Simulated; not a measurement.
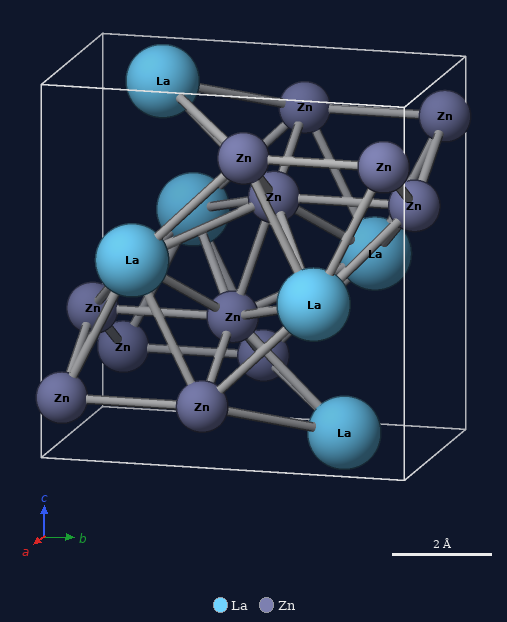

**Figure 1.** The structure as given in the input (ball-and-stick view of the cell 2 times as large as that of the calculation, set on its symmetry axes, seen at an oblique angle). Near neighbours in the crystal (not all of them lie inside the picture): La has 12 Zn at 3.21 to 3.45 Å; Zn has 6 La at 3.21 to 3.45 Å and 4 Zn at 2.69 to 2.95 Å.

# LaZn$_{2}$: geometry relaxation (part 1 of 2)

The run: geometry relaxation of LaZn$_{2}$ (6 atoms in the cell). Method and program: DFT PBE, scalar-relativistic, plane waves, PAW, no spin polarisation.

The structure derives from an entry of the Crystallography Open Database.

The input:
```yaml
crystal:
  lattice:
    - [-2.3462692, 3.82014966, 3.88737225]
    - [2.3462692, -3.82014966, 3.88737225]
    - [2.3462692, 3.82014966, -3.88737225]
  atoms:
    - { symbol: La, position: [0.794, 0.544, 0.25] }
    - { symbol: La, position: [0.206, 0.456, 0.75] }
    - { symbol: Zn, position: [0.221, 0.164, 0.057] }
    - { symbol: Zn, position: [0.607, 0.164, 0.443] }
    - { symbol: Zn, position: [0.779, 0.836, 0.943] }
    - { symbol: Zn, position: [0.393, 0.836, 0.557] }
basis:
  ecutwfc: 420
kpoints:
  mp_grid: { grid: [8, 8, 8] }
hamiltonian:
  xc: pbe
scf:
  occupations: { method: gaussian, width: 0.05 }
output:
  forces: true
  stress: true
  eigenvalues: true
relax:
  adjacent_minimum: "off"
  f_tol: 0.005
  max_steps: 80
  cell: { stress_tol: 0.05 }
```

Run as:
```bash
dft run input.yaml --threads 8 --pin off --max-ram 14336MiB --backend cpu --events-out ev --progress --plain --runs-dir out
```

What the program printed:
```
Engine: dft, aarch64-unknown-linux-gnu
Pseudopotentials: kind: paw
Pseudopotential: La, paw, valence charge 11, recommended cutoff 420 eV (normal), La.paw
Pseudopotential: Zn, paw, valence charge 12, recommended cutoff 420 eV (normal), Zn.paw
Functional definition: PBE
  parameter kappa = 0.804
  parameter beta = 0.06672455060314922
  exchange = pbe_x(kappa = kappa, mu = beta*pi^2/3)
  correlation = pbe_c(beta = beta)
Crystal: 6 atoms, lattice volume = 139.372 Å³
Basis set: ecut = 420 eV, 2691 PW (Γ), exchange–correlation on 80×80×80 points (8 copies of the dense FFT grid, shifted against one another)
Bands: 42, of which v1, the nominal top of the filled ones, is band 35 counted from 1 (34 counted from 0)
Symmetry: 8 space group operations
Space group: Imma (ITA 74), of the structure as read, at distance tolerance 5.2e-5 Å
k-points: 95 of 512
Non-local potential: La, projectors of the file, l = 0: 3, l = 1: 2, l = 2: 2, l = 3: 3
Non-local potential: Zn, projectors of the file, l = 0: 2, l = 1: 2, l = 2: 3, l = 3: 1
PAW form: soft (Blöchl's): semilocal exchange-correlation on the pseudo side does not see the compensation charge
PAW one-centre angular grid: La, 590 points (default); XC on 64 Gauss nodes
PAW one-centre angular grid: Zn, 590 points (default); XC on 64 Gauss nodes
Initial density: superposition of atomic densities (neutral atoms: chi_scale 0, normalization atom), corrected by the library's trained network
Initial wavefunctions: pseudopotential atomic-orbital guess
Functional: x = pbe(κ = 0.804, μ = 0.2195149727645171), c = pbe(β = 0.06672455060314922)
SCF iter   1: F=—  HF=-25778.502611 eV  |F-HF|=—  |Δ(HF+E_count)|=         —  Δρ=2.41e-3  dr2=1.85e-2  ethr=1.77e-3  ⟨swp⟩=11.0  Hψ=25097  notcnv=0
preconditioner: auto → Kerker (q_TF=auto, 2.432 Å⁻¹)  [metal: Δε(μ)=0.013 eV  Ē_g=8.902 eV  σ=0.050 eV  W_gap=0.14  n_scr=36 (ndim 8)  ℏωp=25.6 eV  f_vac=0.000  D(μ)=5.44/eV (n_scr^D=44)]
SCF iter   2: F=—  HF=-25778.501276 eV  |F-HF|=—  |Δ(HF+E_count)|=   1.34e-3  Δρ=1.56e-3  dr2=7.95e-3  ethr=2.65e-5  ⟨swp⟩=2.4  Hψ=6667  notcnv=0  defer=17
SCF iter   3: F=—  HF=-25778.500967 eV  |F-HF|=—  |Δ(HF+E_count)|=   3.09e-4  Δρ=1.36e-3  dr2=1.95e-3  ethr=1.14e-5  ⟨swp⟩=2.3  Hψ=6933  notcnv=0  defer=21
SCF iter   4: F=—  HF=-25778.500019 eV  |F-HF|=—  |Δ(HF+E_count)|=   9.48e-4  Δρ=2.74e-4  dr2=9.34e-5  ethr=2.79e-6  ⟨swp⟩=2.0  Hψ=6374  notcnv=0  defer=17
SCF iter   5: F=—  HF=-25778.500037 eV  |F-HF|=—  |Δ(HF+E_count)|=   1.82e-5  Δρ=7.52e-5  dr2=8.60e-6  ethr=1.33e-7  ⟨swp⟩=2.6  Hψ=7278  notcnv=0  defer=57
SCF iter   6: F=—  HF=-25778.500040 eV  |F-HF|=—  |Δ(HF+E_count)|=   2.45e-6  Δρ=2.73e-5  dr2=1.15e-6  ethr=1.23e-8  ⟨swp⟩=2.0  Hψ=6872  notcnv=0  defer=59
SCF iter   7: F=-25778.500040 eV  HF=-25778.500040 eV  |F-HF|=1.90e-8  |Δ(HF+E_count)|=   3.39e-7  Δρ=7.50e-6  dr2=8.17e-8  ethr=1.43e-10  ⟨swp⟩=12.8  Hψ=22904  notcnv=0
SCF 1 converged in 7 iterations: F = -25778.500040 eV  dr2 = 8.17e-8
  greatest PAW one-centre occupation: 0.980 electrons in one spin orbital (limit 2), on the Zn atom at site 5 (counted from 0), in its partial waves of l = 2
relax step   1: F+E_penalty+E_count = -25778.50004020 eV  Δ(F+E_penalty+E_count) = +0.000e0 eV  max|allowed force component| = 2.878e-1 eV/Å  Δτ_max = 0.0000 Å  P = -1.651 GPa  Ω = 139.372 Å³  (7 SCF iters, dr2 threshold 1.00e-7 eV, accepted)
Crystal: 6 atoms, lattice volume = 134.486 Å³
Basis set: ecut = 420 eV, 2619 PW (Γ), exchange–correlation on 80×80×80 points (8 copies of the dense FFT grid, shifted against one another)
Initial density: handed on by an earlier stage of this run
Initial wavefunctions: those handed on with the density
iter 1 solved again at ethr=1.33e-4 eV; its pass at ethr=3.10e-3 eV (dr2=9.34e-2 eV) is discarded
SCF iter   1: F=—  HF=-25778.563946 eV  |F-HF|=—  |Δ(HF+E_count)|=         —  Δρ=5.79e-3  dr2=9.44e-2  ethr=1.33e-4  ⟨swp⟩=1.7  Hψ=27346  notcnv=0
preconditioner: auto → Kerker (q_TF=auto, 2.447 Å⁻¹)  [metal: Δε(μ)=0.003 eV  Ē_g=8.932 eV  σ=0.050 eV  W_gap=0.04  n_scr=36 (ndim 8)  ℏωp=26.0 eV  f_vac=0.000  D(μ)=5.00/eV (n_scr^D=36)]
SCF iter   2: F=—  HF=-25778.548279 eV  |F-HF|=—  |Δ(HF+E_count)|=   1.57e-2  Δρ=2.52e-3  dr2=3.64e-2  ethr=1.33e-4  ⟨swp⟩=3.6  Hψ=7447  notcnv=0
SCF iter   3: F=—  HF=-25778.541735 eV  |F-HF|=—  |Δ(HF+E_count)|=   6.54e-3  Δρ=2.38e-3  dr2=1.26e-2  ethr=5.20e-5  ⟨swp⟩=2.0  Hψ=6903  notcnv=0
SCF iter   4: F=—  HF=-25778.537628 eV  |F-HF|=—  |Δ(HF+E_count)|=   4.11e-3  Δρ=7.26e-4  dr2=7.51e-4  ethr=1.80e-5  ⟨swp⟩=2.1  Hψ=6980  notcnv=0  defer=3
SCF iter   5: F=—  HF=-25778.537533 eV  |F-HF|=—  |Δ(HF+E_count)|=   9.46e-5  Δρ=1.04e-4  dr2=2.51e-5  ethr=1.07e-6  ⟨swp⟩=2.7  Hψ=7141  notcnv=0  defer=3
SCF iter   6: F=—  HF=-25778.537571 eV  |F-HF|=—  |Δ(HF+E_count)|=   3.78e-5  Δρ=6.11e-5  dr2=3.74e-6  ethr=3.59e-8  ⟨swp⟩=2.0  Hψ=6672  notcnv=0  defer=3
SCF iter   7: F=-25778.537573 eV  HF=-25778.537573 eV  |F-HF|=1.00e-7  |Δ(HF+E_count)|=   1.36e-6  Δρ=1.15e-5  dr2=2.04e-7  ethr=8.57e-10  ⟨swp⟩=13.2  Hψ=23720  notcnv=0
SCF 2 converged in 7 iterations: F = -25778.537573 eV  dr2 = 2.04e-7
  greatest PAW one-centre occupation: 0.980 electrons in one spin orbital (limit 2), on the Zn atom at site 4 (counted from 0), in its partial waves of l = 2
relax step   2: F+E_penalty+E_count = -25778.53757269 eV  Δ(F+E_penalty+E_count) = -3.753e-2 eV  max|allowed force component| = 1.106e-1 eV/Å  Δτ_max = 0.0726 Å  P = +0.608 GPa  Ω = 134.486 Å³  energy of the carried Pulay correction = +1.164e-3 eV  (7 SCF iters, dr2 threshold 6.00e-7 eV, accepted)
Crystal: 6 atoms, lattice volume = 135.706 Å³
Basis set: ecut = 420 eV, 2635 PW (Γ), exchange–correlation on 80×80×80 points (8 copies of the dense FFT grid, shifted against one another)
iter 1 solved again at ethr=1.17e-5 eV; its pass at ethr=3.10e-3 eV (dr2=8.16e-3 eV) is discarded
SCF iter   1: F=—  HF=-25778.544138 eV  |F-HF|=—  |Δ(HF+E_count)|=         —  Δρ=1.63e-3  dr2=8.54e-3  ethr=1.17e-5  ⟨swp⟩=2.4  Hψ=23435  notcnv=0
preconditioner: auto → Kerker (q_TF=auto, 2.443 Å⁻¹)  [metal: Δε(μ)=0.006 eV  Ē_g=8.983 eV  σ=0.050 eV  W_gap=0.07  n_scr=36 (ndim 8)  ℏωp=25.9 eV  f_vac=0.000  D(μ)=4.71/eV (n_scr^D=36)]
SCF iter   2: F=—  HF=-25778.542765 eV  |F-HF|=—  |Δ(HF+E_count)|=   1.37e-3  Δρ=7.53e-4  dr2=3.39e-3  ethr=1.17e-5  ⟨swp⟩=2.0  Hψ=6555  notcnv=0
SCF iter   3: F=—  HF=-25778.542203 eV  |F-HF|=—  |Δ(HF+E_count)|=   5.62e-4  Δρ=7.52e-4  dr2=9.30e-4  ethr=4.85e-6  ⟨swp⟩=2.0  Hψ=6541  notcnv=0
SCF iter   4: F=—  HF=-25778.541836 eV  |F-HF|=—  |Δ(HF+E_count)|=   3.67e-4  Δρ=2.06e-4  dr2=5.83e-5  ethr=1.33e-6  ⟨swp⟩=2.0  Hψ=6557  notcnv=0
SCF iter   5: F=—  HF=-25778.541861 eV  |F-HF|=—  |Δ(HF+E_count)|=   2.58e-5  Δρ=3.17e-5  dr2=1.92e-6  ethr=8.32e-8  ⟨swp⟩=2.4  Hψ=7330  notcnv=0
SCF iter   6: F=-25778.541862 eV  HF=-25778.541862 eV  |F-HF|=3.32e-8  |Δ(HF+E_count)|=   3.76e-7  Δρ=1.37e-5  dr2=2.23e-7  ethr=8.57e-10  ⟨swp⟩=11.1  Hψ=22245  notcnv=0
SCF 3 converged in 6 iterations: F = -25778.541862 eV  dr2 = 2.23e-7
relax step   3: F+E_penalty+E_count = -25778.54186191 eV  Δ(F+E_penalty+E_count) = -4.289e-3 eV  max|allowed force component| = 8.424e-3 eV/Å  Δτ_max = 0.0222 Å  P = -0.041 GPa  Ω = 135.706 Å³  energy of the carried Pulay correction = +8.695e-4 eV  (6 SCF iters, dr2 threshold 6.00e-7 eV, accepted)
Crystal: 6 atoms, lattice volume = 135.776 Å³
Basis set: ecut = 420 eV, 2647 PW (Γ), exchange–correlation on 80×80×80 points (8 copies of the dense FFT grid, shifted against one another)
iter 1 solved again at ethr=4.02e-7 eV; its pass at ethr=3.10e-3 eV (dr2=2.81e-4 eV) is discarded
SCF iter   1: F=—  HF=-25778.542207 eV  |F-HF|=—  |Δ(HF+E_count)|=         —  Δρ=4.59e-4  dr2=2.85e-4  ethr=4.02e-7  ⟨swp⟩=3.1  Hψ=24837  notcnv=0
preconditioner: auto → Kerker (q_TF=auto, 2.443 Å⁻¹)  [metal: Δε(μ)=0.004 eV  Ē_g=8.966 eV  σ=0.050 eV  W_gap=0.05  n_scr=36 (ndim 8)  ℏωp=25.9 eV  f_vac=0.000  D(μ)=4.67/eV (n_scr^D=36)]
SCF iter   2: F=—  HF=-25778.542144 eV  |F-HF|=—  |Δ(HF+E_count)|=   6.29e-5  Δρ=2.48e-4  dr2=9.00e-5  ethr=4.02e-7  ⟨swp⟩=1.5  Hψ=5181  notcnv=0
SCF iter   3: F=—  HF=-25778.542163 eV  |F-HF|=—  |Δ(HF+E_count)|=   1.94e-5  Δρ=8.76e-5  dr2=6.99e-6  ethr=1.29e-7  ⟨swp⟩=2.0  Hψ=6558  notcnv=0
SCF iter   4: F=—  HF=-25778.542159 eV  |F-HF|=—  |Δ(HF+E_count)|=   3.78e-6  Δρ=3.80e-5  dr2=1.69e-6  ethr=9.98e-9  ⟨swp⟩=2.0  Hψ=6447  notcnv=0
SCF iter   5: F=—  HF=-25778.542159 eV  |F-HF|=—  |Δ(HF+E_count)|=   8.83e-9  Δρ=1.32e-5  dr2=2.78e-7  ethr=2.41e-9  ⟨swp⟩=2.4  Hψ=6640  notcnv=0
SCF iter   6: F=-25778.542159 eV  HF=-25778.542159 eV  |F-HF|=2.55e-9  |Δ(HF+E_count)|=  5.78e-10  Δρ=2.61e-6  dr2=1.60e-8  ethr=7.98e-11  ⟨swp⟩=8.8  Hψ=21569  notcnv=0
SCF 4 converged in 6 iterations: F = -25778.542159 eV  dr2 = 1.60e-8
relax step   4: F+E_penalty+E_count = -25778.54215937 eV  Δ(F+E_penalty+E_count) = -2.975e-4 eV  max|allowed force component| = 6.930e-3 eV/Å  Δτ_max = 0.0057 Å  P = -0.086 GPa  Ω = 135.776 Å³  energy of the carried Pulay correction = +8.528e-4 eV  (6 SCF iters, dr2 threshold 5.59e-8 eV, accepted)
Crystal: 6 atoms, lattice volume = 135.447 Å³
Basis set: ecut = 420 eV, 2639 PW (Γ), exchange–correlation on 80×80×80 points (8 copies of the dense FFT grid, shifted against one another)
iter 1 solved again at ethr=1.14e-6 eV; its pass at ethr=3.10e-3 eV (dr2=8.00e-4 eV) is discarded
SCF iter   1: F=—  HF=-25778.542539 eV  |F-HF|=—  |Δ(HF+E_count)|=         —  Δρ=5.22e-4  dr2=8.49e-4  ethr=1.14e-6  ⟨swp⟩=2.5  Hψ=24300  notcnv=0
preconditioner: auto → Kerker (q_TF=auto, 2.444 Å⁻¹)  [metal: Δε(μ)=0.011 eV  Ē_g=8.960 eV  σ=0.050 eV  W_gap=0.12  n_scr=36 (ndim 8)  ℏωp=25.9 eV  f_vac=0.000  D(μ)=4.65/eV (n_scr^D=36)]
SCF iter   2: F=—  HF=-25778.542396 eV  |F-HF|=—  |Δ(HF+E_count)|=   1.43e-4  Δρ=2.60e-4  dr2=2.73e-4  ethr=1.14e-6  ⟨swp⟩=2.1  Hψ=6566  notcnv=0
SCF iter   3: F=—  HF=-25778.542351 eV  |F-HF|=—  |Δ(HF+E_count)|=   4.47e-5  Δρ=2.23e-4  dr2=8.01e-5  ethr=3.89e-7  ⟨swp⟩=2.0  Hψ=6537  notcnv=0
SCF iter   4: F=—  HF=-25778.542360 eV  |F-HF|=—  |Δ(HF+E_count)|=   9.18e-6  Δρ=4.94e-5  dr2=3.17e-6  ethr=1.14e-7  ⟨swp⟩=2.0  Hψ=6560  notcnv=0
SCF iter   5: F=—  HF=-25778.542359 eV  |F-HF|=—  |Δ(HF+E_count)|=   1.08e-6  Δρ=8.28e-6  dr2=1.77e-7  ethr=4.53e-9  ⟨swp⟩=2.5  Hψ=7357  notcnv=0
SCF iter   6: F=-25778.542359 eV  HF=-25778.542359 eV  |F-HF|=2.75e-9  |Δ(HF+E_count)|=   1.90e-8  Δρ=3.10e-6  dr2=1.58e-8  ethr=4.35e-11  ⟨swp⟩=9.3  Hψ=20605  notcnv=0
SCF 5 converged in 6 iterations: F = -25778.542359 eV  dr2 = 1.58e-8
relax step   5: F+E_penalty+E_count = -25778.54235895 eV  Δ(F+E_penalty+E_count) = -1.996e-4 eV  max|allowed force component| = 3.305e-3 eV/Å  Δτ_max = 0.0057 Å  P = +0.018 GPa  Ω = 135.447 Å³  energy of the carried Pulay correction = +9.318e-4 eV  (6 SCF iters, dr2 threshold 3.04e-8 eV, accepted)
Initial wavefunctions: pseudopotential atomic-orbital guess (no wavefunctions were taken with the density)
iter 1 solved again at ethr=6.96e-9 eV; its pass at ethr=3.10e-3 eV (dr2=4.87e-6 eV) is discarded
SCF iter   1: F=—  HF=-25778.541420 eV  |F-HF|=—  |Δ(HF+E_count)|=         —  Δρ=3.40e-5  dr2=4.63e-7  ethr=6.96e-9  ⟨swp⟩=5.1  Hψ=38030  notcnv=0
preconditioner: auto → Kerker (q_TF=auto, 2.444 Å⁻¹)  [metal: Δε(μ)=0.010 eV  Ē_g=8.968 eV  σ=0.050 eV  W_gap=0.11  n_scr=36 (ndim 8)  ℏωp=25.9 eV  f_vac=0.000  D(μ)=4.66/eV (n_scr^D=36)]
SCF iter   2: F=—  HF=-25778.541457 eV  |F-HF|=—  |Δ(HF+E_count)|=   3.75e-5  Δρ=6.03e-5  dr2=2.60e-6  ethr=6.62e-10  ⟨swp⟩=2.1  Hψ=6754  notcnv=0
SCF iter   3: F=—  HF=-25778.541457 eV  |F-HF|=—  |Δ(HF+E_count)|=   1.03e-7  Δρ=9.83e-6  dr2=6.44e-8  ethr=6.62e-10  ⟨swp⟩=2.0  Hψ=6559  notcnv=0
SCF iter   4: F=—  HF=-25778.541457 eV  |F-HF|=—  |Δ(HF+E_count)|=   2.07e-7  Δρ=2.64e-6  dr2=5.31e-9  ethr=9.20e-11  ⟨swp⟩=2.0  Hψ=6561  notcnv=0
SCF iter   5: F=—  HF=-25778.541457 eV  |F-HF|=—  |Δ(HF+E_count)|=   2.08e-8  Δρ=5.12e-7  dr2=4.35e-10  ethr=7.59e-12  ⟨swp⟩=2.0  Hψ=6575  notcnv=0
SCF iter   6: F=—  HF=-25778.541457 eV  |F-HF|=—  |Δ(HF+E_count)|=  1.75e-10  Δρ=1.69e-7  dr2=8.10e-11  ethr=1.00e-12  ⟨swp⟩=2.5  Hψ=7133  notcnv=0
SCF iter   7: F=-25778.541457 eV  HF=-25778.541457 eV  |F-HF|=7.28e-12  |Δ(HF+E_count)|=  7.28e-12  Δρ=3.28e-8  dr2=1.58e-12  ethr=1.00e-12  ⟨swp⟩=8.5  Hψ=16844  notcnv=0
SCF 6 converged in 7 iterations: F = -25778.541457 eV  dr2 = 1.58e-12
relax step   6: F+E_penalty+E_count = -25778.54145701 eV  Δ(F+E_penalty+E_count) = +9.019e-4 eV  max|allowed force component| = 3.362e-3 eV/Å  Δτ_max = 0.0000 Å  P = +0.016 GPa  Ω = 135.447 Å³  stress off target by 2.20e-2 GPa  SCF on the basis re-selected at this cell (its energy is not comparable with the rows above)  (7 SCF iters)
```

The PBE cell relaxation behind this (6 atoms in its input) needed 62 s of wall time on 8 threads of Arm Neoverse N1, with a peak memory of 0.94 GiB. The host was shared, so the time is rough. The program was a development build.
